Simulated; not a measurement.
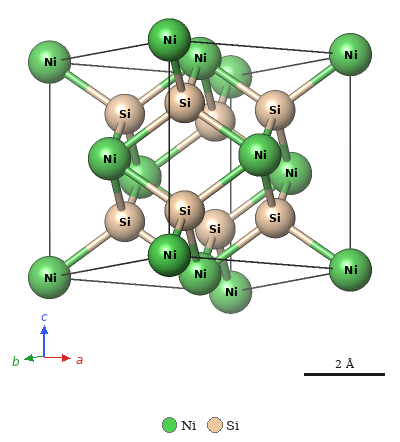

**Figure 1.** The structure as given in the input (ball-and-stick view of the cell 4 times as large as that of the calculation, set on its symmetry axes, seen at an oblique angle). Near neighbours in the crystal (not all of them lie inside the picture): Ni has 8 Si at 2.36 Å; Si has 4 Ni at 2.36 Å.

Single-point calculation of NiSi2

System: NiSi2 (Fm-3m, 3 atoms in the cell).
Method: DFT, PBEsol, plane waves, PAW, no spin polarisation.

The structure derives from an entry of the Crystallography Open Database.

## What the program printed
```
Engine: dft, aarch64-unknown-linux-gnu
Pseudopotentials: kind: paw
Pseudopotential: Ni, paw, valence charge 18, recommended cutoff 420 eV (normal), Ni.paw
Pseudopotential: Si, paw, valence charge 4, recommended cutoff 420 eV (normal), Si.paw
Functional definition: PBEsol
  exchange = pbesol_x
  correlation = pbesol_c
Crystal: 3 atoms, lattice volume = 40.388 Å³
Basis set: ecut = 420 eV, 749 PW (Γ), exchange–correlation on 54×54×54 points (8 copies of the dense FFT grid, shifted against one another)
Bands: 17, of which v1, the nominal top of the filled ones, is band 13 counted from 1 (12 counted from 0)
Symmetry: 48 space group operations
Space group: Fm-3m (ITA 225), of the structure as read, at distance tolerance 3.4e-5 Å
k-points: 104 of 2744
Non-local potential: Ni, projectors of the file, l = 0: 3, l = 1: 2, l = 2: 3, l = 3: 1
Non-local potential: Si, projectors of the file, l = 0: 2, l = 1: 2, l = 2: 2
PAW form: soft (Blöchl's): semilocal exchange-correlation on the pseudo side does not see the compensation charge
PAW frozen core: Ni, regenerated for the run's functional, and the local potential with it (the file was generated under x = pbe(κ = 0.804, μ = 0.2195149727645171), c = pbe(β = 0.06672455060314922))
PAW frozen core: Si, regenerated for the run's functional, and the local potential with it (the file was generated under x = pbe(κ = 0.804, μ = 0.2195149727645171), c = pbe(β = 0.06672455060314922))
PAW one-centre angular grid: Ni, 590 points (default); XC on 64 Gauss nodes
PAW one-centre angular grid: Si, 110 points (default); XC on 64 Gauss nodes
Initial density: superposition of atomic densities (neutral atoms: chi_scale 0, normalization atom), corrected by the library's trained network
Initial wavefunctions: pseudopotential atomic-orbital guess
Functional: x = pbesol(κ = 0.804, μ = 0.12345679012345678), c = pbesol(β = 0.046)
SCF iter   1: F=—  HF=-7049.312276 eV  |F-HF|=—  |Δ(HF+E_count)|=         —  Δρ=2.12e-2  dr2=1.11e-1  ethr=1.77e-3  ⟨swp⟩=5.1  Hψ=9023  notcnv=0
preconditioner: auto → Kerker (q_TF=auto, 2.535 Å⁻¹)  [metal: Δε(μ)=0.040 eV  Ē_g=8.040 eV  σ=0.100 eV  W_gap=0.22  n_scr=14 (ndim 8)  ℏωp=24.8 eV  f_vac=0.000  D(μ)=1.00/eV (n_scr^D=8)]
SCF iter   2: F=—  HF=-7049.300640 eV  |F-HF|=—  |Δ(HF+E_count)|=   1.16e-2  Δρ=4.61e-3  dr2=6.19e-3  ethr=4.28e-4  ⟨swp⟩=2.0  Hψ=2982  notcnv=0  defer=7
SCF iter   3: F=—  HF=-7049.300002 eV  |F-HF|=—  |Δ(HF+E_count)|=   6.38e-4  Δρ=1.30e-3  dr2=6.19e-4  ethr=2.38e-5  ⟨swp⟩=1.0  Hψ=1759  notcnv=0  defer=9
SCF iter   4: F=—  HF=-7049.299899 eV  |F-HF|=—  |Δ(HF+E_count)|=   1.04e-4  Δρ=1.53e-4  dr2=4.70e-6  ethr=2.38e-6  ⟨swp⟩=2.4  Hψ=2327  notcnv=0  defer=9
SCF iter   5: F=—  HF=-7049.299912 eV  |F-HF|=—  |Δ(HF+E_count)|=   1.39e-5  Δρ=2.67e-5  dr2=4.59e-7  ethr=1.81e-8  ⟨swp⟩=2.0  Hψ=3041  notcnv=0  defer=9
SCF iter   6: F=-7049.299912 eV  HF=-7049.299912 eV  |F-HF|=5.00e-8  |Δ(HF+E_count)|=   8.09e-8  Δρ=1.34e-5  dr2=9.45e-8  ethr=3.85e-10  ⟨swp⟩=4.8  Hψ=6926  notcnv=0
SCF 1 converged in 6 iterations: F = -7049.299912 eV  dr2 = 9.45e-8
  greatest PAW one-centre occupation: 1.001 electrons in one spin orbital (limit 2), on the Ni atom at site 0 (counted from 0), in its partial waves of l = 1
SCF converged after 6 iterations
Free energy (F): -7049.299912 eV
Harris-Foulkes:  -7049.299912 eV  (|F-HF|=5.00e-8)
Internal energy: -7049.295594 eV  (E = F + TS)
E sigma→0 (E₀):  -7049.297753 eV
Entropy (-TS):   -0.004318 eV (-1.439 meV/atom)
Fermi energy:    12.822718 eV
--- Per-component energies (eV) ---
  E_band       = -352.483258
  E_kinetic    = 369.507919
  E_local      = -4935.880999  (includes V_loc(G=0)·N_el)
  E_nonlocal   = 681.095924
  E_hartree    = 2131.704432
  E_xc         = -197.600963
  E_vxc        = -208.051870  (∫ρ·V_xc dr)
  E_paw        = -2589.248728  (= ΣΔE_a)
  E_vpaw       = -522.587457  (= ΣTr[D̂ρ^β])
  E_aug_tail   = 0.000548  (compensation charges beyond the density's cutoff)
  E_ewald      = -2509.134136
  E_core_change = 0.260410  (= ΣΔE_core)
  E_smearing   = -0.004318  (= −TS)
  E_closure    = -0.000000  (closes the sum)
  Σ components = -7049.299912   (vs F -7049.299912, Δ=0.00e0)
--- Forces (eV/Å), atoms counted from 1 ---
  atom   1  Ni     0.00000000     0.00000000     0.00000000
  atom   2  Si     0.00000000    -0.00000000    -0.00000000
  atom   3  Si    -0.00000000     0.00000000     0.00000000
  max |Σ_I F_I| component: 1.85e-17 eV/Å
--- Stress (GPa, compression-positive) ---
       -4.516467       0.000000       0.000000
        0.000000      -4.516467      -0.000000
        0.000000       0.000000      -4.516467
  P = ⅓ Tr σ = -4.5165 GPa (-45.165 kbar)
--- Band table (eV; the first three rows and the last of 104) ---
  k-point 0: bands = ["-91.4201", "-51.9640", "-51.9640", "-51.9640", "-0.8661", "7.7204", "7.7204", "7.7204", "9.4087", "9.4087", "12.3351", "14.4993", "14.4993", "14.4993", "15.0598", "15.0598", "15.0598"]
  k-point 1: bands = ["-91.4201", "-51.9641", "-51.9640", "-51.9640", "-0.7915", "7.5599", "7.7443", "7.7443", "9.3941", "9.3941", "12.2869", "13.6263", "14.0931", "14.0931", "15.4707", "15.4707", "16.0532"]
  k-point 2: bands = ["-91.4201", "-51.9642", "-51.9640", "-51.9640", "-0.5688", "7.1074", "7.8116", "7.8116", "9.3595", "9.3595", "11.6982", "13.3150", "13.5287", "13.5287", "15.7540", "15.7540", "16.7543"]
  k-point 103: bands = ["-91.4201", "-51.9646", "-51.9645", "-51.9643", "3.7506", "4.2489", "5.6754", "6.3963", "9.0960", "9.2222", "9.3011", "9.7299", "10.4327", "14.3095", "15.7125", "16.8014", "18.6501"]
```

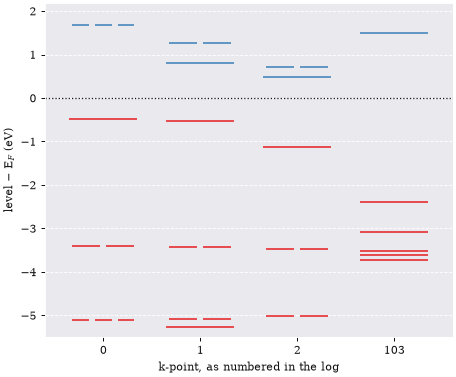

**Figure 2.** Kohn–Sham levels near the Fermi level (dotted) at the few k-points that the log prints; levels within 0.02 eV of each other stand side by side. The system is metallic on the full mesh.

The run was set up as follows.

## Input
```yaml
crystal:
  lattice:
    - [0.0, 2.7231606925, 2.7231606925]
    - [2.7231606925, 0.0, 2.7231606925]
    - [2.7231606925, 2.7231606925, 0.0]
  atoms:
    - { symbol: Ni, position: [0.0, 0.0, 0.0] }
    - { symbol: Si, position: [0.25, 0.25, 0.25] }
    - { symbol: Si, position: [0.75, 0.75, 0.75] }
kpoints:
  mp_grid: { grid: [14, 14, 14] }
hamiltonian:
  xc: pbesol
scf:
  occupations: { method: gaussian, width: 0.1 }
output:
  forces: true
  eigenvalues: true
  stress: true
```

Launched with:
```bash
dft run input.yaml --threads 2 --pin off --max-ram 5120MiB --backend cpu --events-out ev --progress --plain --runs-dir out
```

## Summary

- outcome: converged
- space group (tolerance 0.01 Å): Fm-3m (225)
- electrons treated: 26
- free energy: −7049.2999 eV
- Fermi energy: 12.823 eV
- gap on the k-point mesh: none (metallic)
- pressure: −4.52 GPa
- largest force (length of the vector): under 0.001 eV/Å
- hardware: 2 threads of Arm Neoverse V1, 24 GiB of memory available, shared host
- wall time: 2.1 s (CPU time 4.1 s)
- peak memory: 0.35 GiB

## Remarks

Settings chosen away from the usual ones: hamiltonian.xc set to pbesol (from pbe); basis.ecutwfc removed. The run has no spin polarisation, so a magnetic state may lie lower.
